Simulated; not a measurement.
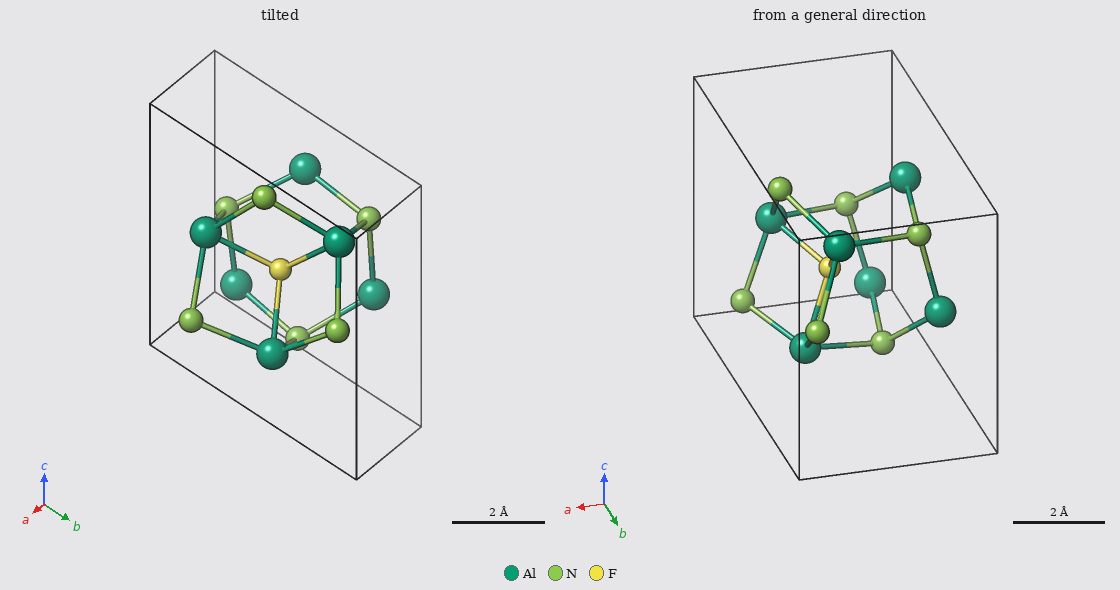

The image is a ball-and-stick drawing of a crystal, viewed slightly off an axis and from a general direction. Lines trace the edges of the supercell. The host is AlN, in a cell of 12 sites, and the cell carries a charge of -1.

Identify the point defect.

Answer. An interstitial fluorine atom. It is bonded to three Al in a trigonal pyramidal arrangement at about 1.9 Å.

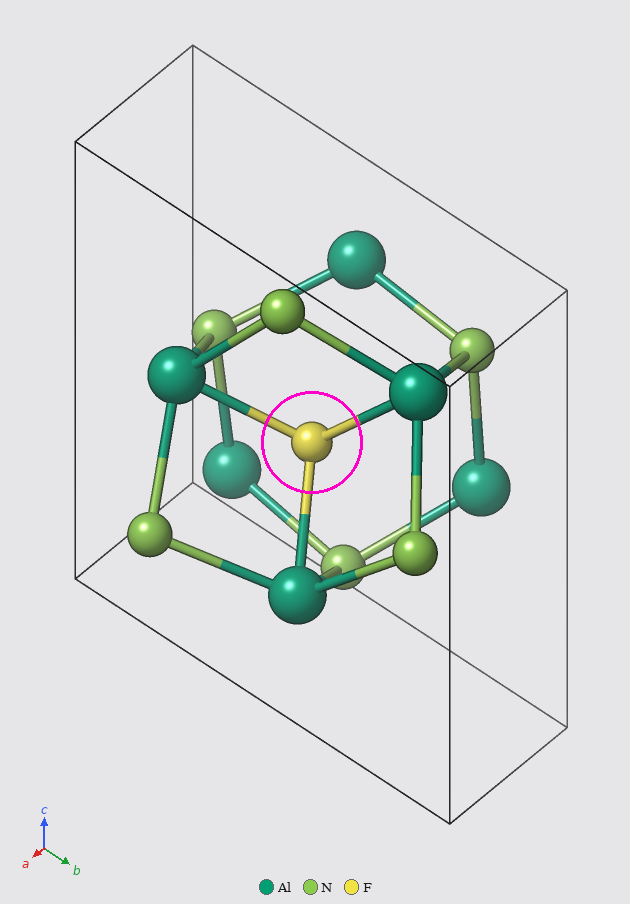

The same cell with a ring at the defect's site.

The atoms were relaxed in the host's cell with DFT PBE, scalar-relativistic, plane waves, PAW.

Cost: the PBE relaxation behind this took 2.7 s of wall time on 4 threads of Intel Xeon Platinum 8488C (Sapphire Rapids). Shared machine; development build.
